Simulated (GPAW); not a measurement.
# X-ray absorption near the Se K edge of Cs₂Se

Cs₂Se (space group R3̄m, No. 166), a = 5.978 Å and c = 14.614 Å. The nearest neighbours of the Se atom in question are eight Cs at 3.66 Å. The Se K edge was computed with LDA in GPAW, from dipole transitions into the empty bands. One of the 3 atoms of the repeated cell carries a full core hole. Each line is drawn as a Gaussian of 2.33 eV full width that widens to 3.5 eV at 25 eV.

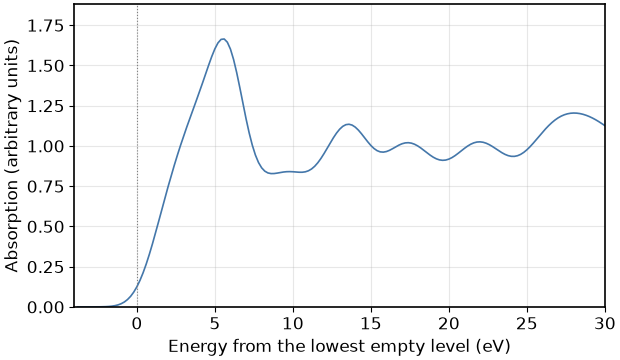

The curve peaks 5.5 eV above the lowest empty level, with others at 13.6 eV, 17.4 eV, 22.0 eV and 28.0 eV. Half of the greatest height is reached at 2.3 eV. The cell is small for a core hole: its images are 6.0 Å away. Whether Cs₂Se takes this structure at room conditions isn't tested here.

Run times and hardware (GPAW, LDA, Cs2Se, 3 atoms, cutoff 430 eV), all on 4 MPI ranks of Intel Xeon Platinum 8559C (Emerald Rapids), shared host:

| run | k-mesh | spectrum's k-mesh | empty bands | core hole | wall time |
| --- | --- | --- | --- | --- | --- |
| SCF | 5×5×5 | – | – | – | 11 s |
| core-level spectrum | 4×4×4 | 4×4×4 | 93 | FCH | 22 s |
